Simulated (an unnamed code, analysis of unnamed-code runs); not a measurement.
# Bi_V in monolayer VBiO4: energy, spin and levels

We look for the structure, spin, formation energy and gap states of neutral Bi_V in monolayer VBiO4. Model: a cell of 48 host atoms with 1 V taken out and 1 Bi put in.

Program: the unnamed code. Level of theory: plane-wave PAW DFT, LDA; supercells relaxed in a periodic cell with vacuum, the primitive cell and the final single points with the Coulomb interaction cut along the normal. Results are calculated unless marked as measured.

**1. The starting structure**

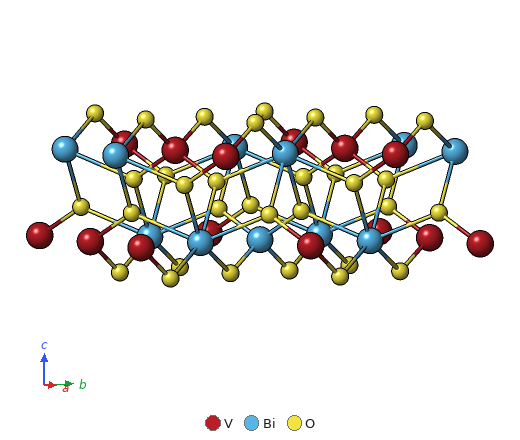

Start, viewed from the side, with the c axis up; vanadium red, bismuth blue, oxygen yellow. Some periodic images of atoms are drawn too.

The cell holds 48 atoms: 7 V, 9 Bi and 32 O. Its edges and angles: a = 9.738 Å, b = 10.433 Å, c = 36.000 Å, α = 90.0°, β = 90.0°, γ = 88.5°. It derives from VBiO4 (VBiO4 monolayer (from C2/c)), repeated 2×2×1. Vacuum lies along c. Nearest the centre at fractional (0.500, 0.500, 0.463): Bi37 at 0.00 Å, O24 at 1.65 Å, O35 at 1.65 Å, O42 at 1.79 Å, O5 at 1.79 Å, O22 at 2.78 Å, O33 at 2.78 Å, Bi16 at 3.52 Å.

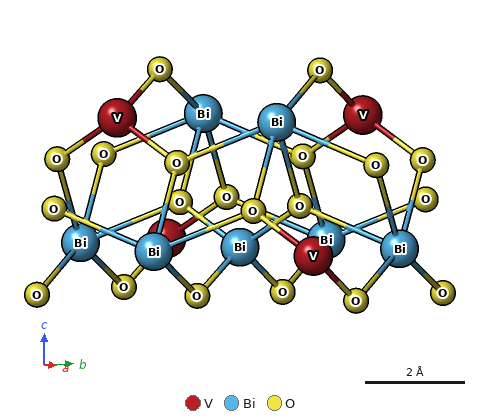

The atoms within 5 Å of the centre.

Coordinates:

```xyz
48
Lattice="9.7365 0.1593 0.0000 0.0955 10.4327 0.0000 0.0000 0.0000 36.0000" Properties=species:S:1:pos:R:3
V     0.0000    0.0000   16.6671
V     4.8921    2.6878   19.3329
Bi    2.4341    0.0398   19.3029
Bi    2.4580    2.6480   16.6971
O     3.6347    4.4100   17.5475
O     1.2813    0.8860   17.5475
O     4.1640    3.8184   20.2840
O     0.7520    1.4776   20.2840
O     1.3051    3.4942   18.4525
O     3.6109    1.8018   18.4525
O     0.7758    4.0858   15.7160
O     4.1401    1.2102   15.7160
V     0.0477    5.2164   16.6671
V     4.9398    7.9042   19.3329
Bi    2.4818    5.2562   19.3029
Bi    2.5057    7.8644   16.6971
O     3.6824    9.6264   17.5475
O     1.3290    6.1024   17.5475
O     4.2117    9.0348   20.2840
O     0.7997    6.6940   20.2840
O     1.3528    8.7106   18.4525
O     3.6586    7.0182   18.4525
O     0.8236    9.3022   15.7160
O     4.1879    6.4266   15.7160
V     4.8682    0.0797   16.6671
V     9.7604    2.7675   19.3329
Bi    7.3024    0.1195   19.3029
Bi    7.3262    2.7277   16.6971
O     8.5030    4.4897   17.5475
O     6.1495    0.9657   17.5475
O     9.0322    3.8981   20.2840
O     5.6202    1.5573   20.2840
O     6.1734    3.5739   18.4525
O     8.4791    1.8815   18.4525
O     5.6441    4.1655   15.7160
O     9.0084    1.2899   15.7160
Bi    4.9160    5.2960   16.6671
V     9.8081    7.9839   19.3329
Bi    7.3501    5.3359   19.3029
Bi    7.3740    7.9440   16.6971
O     8.5507    9.7060   17.5475
O     6.1972    6.1820   17.5475
O     9.0800    9.1144   20.2840
O     5.6679    6.7737   20.2840
O     6.2211    8.7902   18.4525
O     8.5268    7.0978   18.4525
O     5.6918    9.3818   15.7160
O     9.0561    6.5062   15.7160
```

The cell's shortest repeat is 9.7 Å.

**2. The perfect sheet**

One layer is cut from the bulk crystal and relaxed, atoms and in-plane cell, with the Coulomb interaction cut along the normal so that the layer doesn't feel its images.

Contents of cell/input.yaml:

```yaml
crystal:
  lattice:
    - [5.0898, 0.0, 0.0]
    - [-0.035079, 5.193382, 0.0]
    - [0.0, 0.0, 28.662504]
  atoms:
    - { symbol: V, position: [0.0, 0.0, 0.4510279] }
    - { symbol: V, position: [1.0, 0.5, 0.5489721] }
    - { symbol: Bi, position: [0.5, 0.0, 0.5475438] }
    - { symbol: Bi, position: [0.5, 0.5, 0.4524562] }
    - { symbol: O, position: [0.7423, 0.8535, 0.4829414] }
    - { symbol: O, position: [0.2577, 0.1465, 0.4829414] }
    - { symbol: O, position: [0.869, 0.7394, 0.5813346] }
    - { symbol: O, position: [0.131, 0.2606, 0.5813346] }
    - { symbol: O, position: [0.2577, 0.6465, 0.5170586] }
    - { symbol: O, position: [0.7423, 0.3535, 0.5170586] }
    - { symbol: O, position: [0.131, 0.7606, 0.4186654] }
    - { symbol: O, position: [0.869, 0.2394, 0.4186654] }
  periodic: [true, true, false]
basis:
  ecutwfc: 420
  xc_grid: 2
hamiltonian:
  xc: lda
kpoints:
  mp_grid: { grid: [7, 7, 1] }
scf:
  occupations: { method: fermi_dirac, width: 0.02 }
  max_iter: 80
relax:
  f_tol: 0.005
  max_steps: 60
  cell: {}
output:
  forces: true
checkpoint:
  write: "../cell.run"
  compress: false
  write_wavefunctions: false
  write_every: 100000
```

The run is started by

```console
$ dft run input.yaml --threads 4 --pin off --max-ram 10362MiB --backend cpu --events-out ev --progress --plain --runs-dir out
```

Numbers of over 12 decimals in the logs are rounded to 6 here.

Output:

```text
[... repeated set-up lines and file paths are left out, and long positions are rounded to six places ...]
Warning: crystal.periodic: the lattice vector that does not repeat stood 0.000° off the slab's normal, 28.663 Å along it as the deck builds it. [...]
crystal.periodic: the lattice vector that does not repeat stood 0.000° off the slab's normal, 28.663 Å along it as the deck builds it. [...]
Engine: dft, aarch64-unknown-linux-gnu
Pseudopotentials: kind: paw
Pseudopotential: V, paw, valence charge 13, recommended cutoff 420 eV (normal), V.paw
Pseudopotential: Bi, paw, valence charge 15, recommended cutoff 420 eV (normal), Bi.paw
Pseudopotential: O, paw, valence charge 6, recommended cutoff 420 eV (normal), O.paw
Functional definition: SPW92
  exchange = slater_x
  correlation = pw_c
Crystal: 12 atoms, lattice volume = 875.603 Å³
Basis set: ecut = 420 eV, 17119 PW (Γ), exchange–correlation on 72×72×450 points (8 copies of the dense FFT grid, shifted against one another)
Bands: 64, of which v1, the nominal top of the filled ones, is band 52 counted from 1 (51 counted from 0)
Symmetry: 4 space group operations
Space group: P2/c (ITA 13), of the structure as read, at distance tolerance 9.6e-5 Å
k-points: 25 of 49
Non-local potential: V, projectors of the file, l = 0: 3, l = 1: 2, l = 2: 3, l = 3: 1
Non-local potential: Bi, projectors of the file, l = 0: 2, l = 1: 2, l = 2: 2, l = 3: 2
Non-local potential: O, projectors of the file, l = 0: 2, l = 1: 2, l = 2: 1
PAW form: soft (Blöchl's): semilocal exchange-correlation on the pseudo side does not see the compensation charge
PAW frozen core: V, regenerated for the run's functional, and the local potential with it (the file was generated under x = pbe(κ = 0.804, μ = 0.219515), c = pbe(β = 0.066725))
PAW frozen core: Bi, regenerated for the run's functional, and the local potential with it (the file was generated under x = pbe(κ = 0.804, μ = 0.219515), c = pbe(β = 0.066725))
PAW frozen core: O, regenerated for the run's functional, and the local potential with it (the file was generated under x = pbe(κ = 0.804, μ = 0.219515), c = pbe(β = 0.066725))
PAW one-centre angular grid: V, 590 points (default); XC on 64 Gauss nodes
PAW one-centre angular grid: Bi, 590 points (default); XC on 64 Gauss nodes
PAW one-centre angular grid: O, 110 points (default); XC on 64 Gauss nodes
Initial density: superposition of atomic densities (neutral atoms: chi_scale 0, normalization atom), corrected by the library's trained network
Initial wavefunctions: pseudopotential atomic-orbital guess
Functional: x = slater, c = lda
[...]
basis re-selected at this cell: Δ(F+E_penalty+E_count) = +1.934e-3 eV, ΔP = -0.009 N/m vs the last step (what re-selecting the basis moved, of the pressure what is left beyond the Pulay correction that the steps carried, after the strain that the cell walked [...]
SCF converged after 7 iterations
Free energy (F): -34336.876967 eV
Harris-Foulkes:  -34336.876967 eV  (|F-HF|=7.10e-8)
Internal energy: -34336.876967 eV  (E = F + TS)
E sigma→0 (E₀):  -34336.876967 eV
Fermi energy:    -6.230181 eV
--- Per-component energies (eV) ---
  E_band       = -2336.165031
  E_kinetic    = 2668.134529
  E_local      = -259484.531936  (includes V_loc(G=0)·N_el)
  E_nonlocal   = 1446.633310
  E_hartree    = 127829.612963
  E_xc         = -1138.050286
  E_vxc        = -1362.439300  (∫ρ·V_xc dr)
  E_paw        = -24000.788289  (= ΣΔE_a)
  E_vpaw       = -1263.206497  (= ΣTr[D̂ρ^β])
  E_aug_tail   = 0.019166  (compensation charges beyond the density's cutoff)
  E_ewald      = 118340.635674
  E_core_change = 1.457902  (= ΣΔE_core)
  E_smearing   = -0.000000  (= −TS)
  E_closure    = -0.000000  (closes the sum)
  Σ components = -34336.876967   (vs F -34336.876967, Δ=0.00e0)
--- Forces (eV/Å), atoms counted from 1 ---
  atom   1  V      0.00000000     0.00000000     0.00418046
  atom   2  V      0.00000000     0.00000000    -0.00418046
  atom   3  Bi     0.00000000     0.00000000     0.00032004
  atom   4  Bi     0.00000000     0.00000000    -0.00032004
  atom   5  O      0.00092679     0.00079716    -0.00169267
  atom   6  O     -0.00092679    -0.00079716    -0.00169267
  atom   7  O      0.00018490    -0.00075888    -0.00064547
  atom   8  O     -0.00018490     0.00075888    -0.00064547
  atom   9  O     -0.00092679    -0.00079716     0.00169267
  atom  10  O      0.00092679     0.00079716     0.00169267
  atom  11  O     -0.00018490     0.00075888     0.00064547
  atom  12  O      0.00018490    -0.00075888     0.00064547
  max |Σ_I F_I| component: 4.34e-19 eV/Å
--- 2D stress c σ (N/m, compression-positive) ---
       -0.032071      -0.000814       0.000000
       -0.000814      -0.009808       0.000000
        0.000000       0.000000       0.000000
  P = ½ c Tr σ = -0.0209 N/m
--- Relaxed structure (10 steps of the walk, 10 accepted, 2 SCFs on fresh bases) ---
  F+E_penalty+E_count = -34336.87696675 eV   max|allowed force component| = 4.180e-3 eV/Å   (the final SCF, on the basis selected at the relaxed cell)
  cell:  # Å, volume = 841.0683 Å³
    - [4.868243, 0.079659, 0.0]
    - [0.047728, 5.216364, 0.0]
    - [0.0, 0.0, 33.125013]
  atoms:
    - { symbol: V, position: [0, -2.9053284032941535e-19, 0.392403] }
    - { symbol: V, position: [1.000000, 0.5, 0.472880] }
    - { symbol: Bi, position: [0.5, 0.0, 0.471975] }
    - { symbol: Bi, position: [0.500000, 0.500000, 0.393308] }
    - { symbol: O, position: [0.738440, 0.834141, 0.418981] }
    - { symbol: O, position: [0.261560, 0.165859, 0.418981] }
    - { symbol: O, position: [0.848290, 0.719048, 0.501593] }
    - { symbol: O, position: [0.151710, 0.280952, 0.501593] }
    - { symbol: O, position: [0.261560, 0.665859, 0.446302] }
    - { symbol: O, position: [0.738440, 0.334141, 0.446302] }
    - { symbol: O, position: [0.151710, 0.780952, 0.363690] }
    - { symbol: O, position: [0.848290, 0.219048, 0.363690] }
```

It took 3 min on 4 threads of Arm Neoverse V2, shared host; peak memory 2 GiB.

The in-plane vectors went from 5.090 and 5.194 Å, as in the bulk, to 4.869 and 5.217 Å; the layer is 4.57 Å thick between its outer atoms.

**3. Does the sheet stay flat and symmetric?**

The defect-free supercell is relaxed from atoms displaced by 0.08 Å at random. A buckling or a charge-density wave of the sheet itself would otherwise be counted to the defect.

Contents of pristine.relax/input.yaml:

```yaml
crystal:
  lattice:
    - [9.736486665, 0.1593178684, 0.0]
    - [0.0954560757, 10.4327289837, 0.0]
    - [0.0, 0.0, 17.0]
  atoms:
    - { symbol: V, position: [0.0, 0.0, 0.4215939976] }
    - { symbol: V, position: [0.5, 0.25, 0.5784060024] }
    - { symbol: Bi, position: [0.25, 0.0, 0.5766425209] }
    - { symbol: Bi, position: [0.25, 0.25, 0.4233574791] }
[... 38 atom lines left out ...]
    - { symbol: O, position: [0.9241452331, 0.8595241174, 0.6343544702] }
    - { symbol: O, position: [0.5758547669, 0.6404758826, 0.6343544702] }
    - { symbol: O, position: [0.6307797843, 0.8329293616, 0.5266182812] }
    - { symbol: O, position: [0.8692202157, 0.6670706384, 0.5266182812] }
    - { symbol: O, position: [0.5758547669, 0.8904758826, 0.3656455298] }
    - { symbol: O, position: [0.9241452331, 0.6095241174, 0.3656455298] }
basis:
  ecutwfc: 420
  xc_grid: 2
hamiltonian:
  xc: lda
kpoints:
  mp_grid: { grid: [1, 1, 1] }
scf:
  occupations: { method: fermi_dirac, width: 0.01 }
  max_iter: 80
output:
  forces: true
relax:
  f_tol: 0.015
  max_steps: 100
  random_displacement: { amplitude: 0.08, seed: 9880 }
```

Output:

```text
[...]
Crystal: 48 atoms, lattice volume = 1726.570 Å³
Basis set: ecut = 420 eV, 33787 PW (Γ), exchange–correlation on 144×144×240 points (8 copies of the dense FFT grid, shifted against one another)
Bands: 256, of which v1, the nominal top of the filled ones, is band 208 counted from 1 (207 counted from 0)
Symmetry: 1 space group operations
k-points: 1
[...]
SCF iter   1: F=—  HF=-137344.655272 eV  |F-HF|=—  |Δ(HF+E_count)|=         —  Δρ=9.93e-3  dr2=1.57e0  ethr=1.77e-3  ⟨swp⟩=9.0  Hψ=1137  notcnv=0  defer=31
[...]
SCF iter  10: F=-137344.310704 eV  HF=-137344.310703 eV  |F-HF|=6.77e-7  |Δ(HF+E_count)|=   5.28e-7  Δρ=1.29e-5  dr2=2.89e-6  ethr=1.35e-9  ⟨swp⟩=4.0  Hψ=776  notcnv=0
SCF 1 converged in 10 iterations: F = -137344.310704 eV  dr2 = 2.89e-6
[...]
- { symbol: O, position: [0.073345, 0.389132, 0.365524] }
    - { symbol: O, position: [0.424107, 0.109540, 0.365608] }
    - { symbol: V, position: [-0.001144, 0.499303, 0.421403] }
    - { symbol: V, position: [0.498872, 0.749817, 0.578308] }
    - { symbol: Bi, position: [0.248708, 0.500002, 0.576302] }
    - { symbol: Bi, position: [0.249238, 0.749688, 0.422981] }
[...]
- { symbol: V, position: [0.499126, -0.000454, 0.421381] }
    - { symbol: V, position: [0.999171, 0.250179, 0.578221] }
    - { symbol: Bi, position: [0.748668, -5.019512785801698e-5, 0.576676] }
    - { symbol: Bi, position: [0.749108, 0.249676, 0.423261] }
[...]
- { symbol: V, position: [0.499246, 0.499528, 0.421372] }
    - { symbol: V, position: [0.998899, 0.750621, 0.578161] }
    - { symbol: Bi, position: [0.748907, 0.499941, 0.576646] }
    - { symbol: Bi, position: [0.749112, 0.749595, 0.423286] }
[...]
- { symbol: O, position: [0.629938, 0.832385, 0.526463] }
    - { symbol: O, position: [0.867707, 0.667373, 0.526731] }
    - { symbol: O, position: [0.573888, 0.889332, 0.365650] }
    - { symbol: O, position: [0.923218, 0.609067, 0.365720] }
[key lines of the parts left out:]
SCF converged after 10 iterations
Free energy (F): -137347.440200 eV
Fermi energy:    -0.665669 eV
```

Run time: 38 s. Hardware: 4 threads; peak memory 1.6 GiB.

At the zone centre alone the symmetric supercell lies within 2 meV an atom of the primitive cell's dense mesh.

It ends 0.004 eV below the symmetric cell, so the symmetric sheet is kept as the host.

**4. Band edges against the vacuum level**

With the interaction cut along the normal, the potential far from the sheet is the zero of energy, so band edges and defect states of different cells share one scale, as long as a cell has no dipole along the normal.

Contents of host/input.yaml:

```yaml
crystal:
  lattice:
    - [4.8682433325, 0.0796589342, 0.0]
    - [0.0477280379, 5.2163644918, 0.0]
    - [0.0, 0.0, 36.0]
  atoms:
    - { symbol: V, position: [0.0, 0.0, 0.4629749433] }
    - { symbol: V, position: [1.0, 0.5, 0.5370250567] }
    - { symbol: Bi, position: [0.5, 0.0, 0.5361923015] }
    - { symbol: Bi, position: [0.5, 0.5, 0.4638076985] }
    - { symbol: O, position: [0.7384404314, 0.8341412767, 0.4874302561] }
    - { symbol: O, position: [0.2615595686, 0.1658587233, 0.4874302561] }
    - { symbol: O, position: [0.8482904662, 0.7190482348, 0.5634451665] }
    - { symbol: O, position: [0.1517095338, 0.2809517652, 0.5634451665] }
    - { symbol: O, position: [0.2615595686, 0.6658587233, 0.5125697439] }
    - { symbol: O, position: [0.7384404314, 0.3341412767, 0.5125697439] }
    - { symbol: O, position: [0.1517095338, 0.7809517652, 0.4365548335] }
    - { symbol: O, position: [0.8482904662, 0.2190482348, 0.4365548335] }
  periodic: [true, true, false]
basis:
  ecutwfc: 420
  xc_grid: 2
hamiltonian:
  xc: lda
kpoints:
  mp_grid: { grid: [2, 2, 1] }
  band_path: { path: [VBM, CBM], npoints: 1 }
scf:
  occupations: { method: fixed }
  max_iter: 80
output:
  forces: true
  eigenvalues: true
  write_potential: true
  volumetric_format: npy
```

Output:

```text
[...]
Crystal: 12 atoms, lattice volume = 914.066 Å³
Basis set: ecut = 420 eV, 17861 PW (Γ), exchange–correlation on 72×72×486 points (8 copies of the dense FFT grid, shifted against one another)
Bands: 64, of which v1, the nominal top of the filled ones, is band 52 counted from 1 (51 counted from 0)
Symmetry: 4 space group operations
[...]
k-points: 4
[...]
SCF iter   1: F=—  HF=-34336.938003 eV  |F-HF|=—  |Δ(HF+E_count)|=         —  Δρ=6.49e-3  dr2=3.43e-1  ethr=1.77e-3  ⟨swp⟩=7.8  Hψ=1238  notcnv=0  defer=40
[...]
SCF iter   9: F=-34336.859500 eV  HF=-34336.859500 eV  |F-HF|=2.88e-9  |Δ(HF+E_count)|=   2.10e-7  Δρ=9.51e-7  dr2=7.77e-9  ethr=9.62e-11  ⟨swp⟩=29.8  Hψ=3243  notcnv=0
SCF 1 converged in 9 iterations: F = -34336.859500 eV  dr2 = 7.77e-9
[...]
NSCF: frozen V_eff on 20 k-points
[...]
SCF converged after 9 iterations
Free energy (F): -34336.859500 eV
[...]
Internal energy: -34336.859500 eV  (E = F + TS)
E sigma→0 (E₀):  -34336.859500 eV
Fermi energy:    -7.529550 eV
[...]
--- Forces (eV/Å), atoms counted from 1 ---
  atom   1  V     -0.00000000     0.00000000    -0.12008525
  atom   2  V      0.00000000    -0.00000000     0.12008525
  atom   3  Bi     0.00000000     0.00000000     0.02111927
  atom   4  Bi    -0.00000000    -0.00000000    -0.02111927
  atom   5  O     -0.03034575    -0.00477361     0.03088902
  atom   6  O      0.03034575     0.00477361     0.03088902
  atom   7  O      0.03863974    -0.02675995    -0.04930751
  atom   8  O     -0.03863974     0.02675995    -0.04930751
  atom   9  O      0.03034575     0.00477361    -0.03088902
  atom  10  O     -0.03034575    -0.00477361    -0.03088902
  atom  11  O     -0.03863974     0.02675995     0.04930751
  atom  12  O      0.03863974    -0.02675995     0.04930751
  max |Σ_I F_I| component: 6.94e-18 eV/Å
--- Band table (eV) ---
[...]
[... further k-points left out ...]
```

Wall time 38 s (4 threads); peak memory 1.7 GiB; 2.5 min of CPU time.

The column dr2 measures how far the density is from self-consistency, as an energy; F and HF (Harris–Foulkes) agree once it is small.

The band edges were searched for over the zone, on the density of this mesh. The valence top lies 7.52 eV and the conduction bottom 5.00 eV below the vacuum level: a gap of 2.52 eV.

(Part 1 of 2 ends here.)

[Logs are printed without paths, hosts, clocks, repeated set-up lines and the standing remarks that a program may print on its own settings, such as how far it seeks lower states.]

[Hosts, paths, dates, database ids (printed as entryN), source tags and the programs' standing remarks are cut or masked in the printed files.]

[Maps of the electrostatic potential energy from the unnamed code leave out the sawtooth potential of an applied field or a dipole correction, so their vacuum need not be flat.]
